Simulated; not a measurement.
## Run report: CH$_{5}$LiSi$_{2}$, single-point calculation

CH$_{5}$LiSi$_{2}$, computed with RKS PBE-D4/def2-TZVPP.

The geometry comes from this level: PBE0-D4/def2-TZVP.

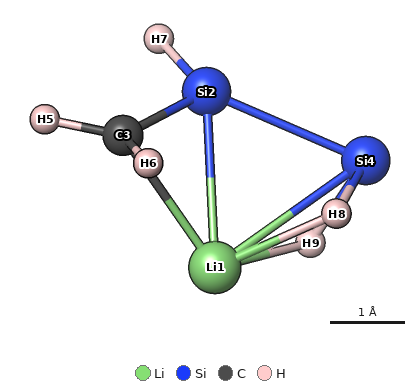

**Figure 1.** The structure as given in the input (ball-and-stick view, seen at a tilt; atoms are numbered from 1 in the order of the input). Sticks mark near contacts.

**Results in brief**

```csv
quantity,value
outcome,converged
total energy,−17067.9883 eV
mean-field energy,−17067.7960 eV
dispersion energy,−0.1923 eV
SCF solution under orbital rotations,stable
hardware,"2 threads of Arm Neoverse V2, 95 GiB of memory available, shared host"
wall time,3 s (CPU time 5.7 s)
peak memory,0.24 GiB
```

**Input**
```yaml
crystal:
  periodic: [false, false, false]
  atoms:
    - {symbol: Li, position_ang: [-1.252677, 0.357788, 0.674440]}
    - {symbol: Si, position_ang: [0.609921, -0.642412, -0.607691]}
    - {symbol: C, position_ang: [0.155611, 0.994888, -0.975278]}
    - {symbol: Si, position_ang: [0.402253, -1.439093, 1.607682]}
    - {symbol: H, position_ang: [0.020074, 1.374568, -1.983646]}
    - {symbol: H, position_ang: [0.269405, 1.785500, -0.229274]}
    - {symbol: H, position_ang: [0.642383, -1.528642, -1.809049]}
    - {symbol: H, position_ang: [0.117698, 0.055064, 1.971631]}
    - {symbol: H, position_ang: [-1.099514, -1.593052, 1.185282]}
basis:
  gaussian: {orbitals: def2-TZVPP}
hamiltonian: {xc: pbe, dispersion: d4}
```

Command:
```bash
dft run in.yaml --threads 2 --pin off --events-out ev --progress --plain --max-ram 4352MiB
```

**Output**
```
Functional definition: PBE
  name "PBE"
  cite "Perdew, Burke & Ernzerhof, Phys. Rev. Lett. 77, 3865 (1996) doi:10.1103/PhysRevLett.77.3865"
  parent pbe
  parameter kappa = 0.804
  parameter beta = 0.06672455060314922
  exchange = pbe_x(kappa = kappa, mu = beta*pi^2/3)
  correlation = pbe_c(beta = beta)
1196 factors; their error is unknown
mean field evaluation 1: about -17052.9881 eV, gradient 7.5e1 eV
mean field evaluation 2: about -17001.6177 eV, gradient 1.2e2 eV
mean field evaluation 4: about -17066.8015 eV, gradient 1.6e1 eV
mean field evaluation 8: about -17067.8329 eV, gradient 1.1e-1 eV
mean field evaluation 16: about -17067.7959 eV, gradient 2.1e-4 eV
mean field -17067.79594039 eV, -627.2299318418 hartree, gradient 1.4e-5 eV, S^2 0.000000; 0 other end points of the search recorded, 0 dependent functions left out
reference -17067.79598894 eV, -627.2299336261 hartree; 21, 21 occupied and 183, 183 virtual orbitals, 1196 factors
Total energy: -17067.98828395 eV, -627.2370003372 hartree
```
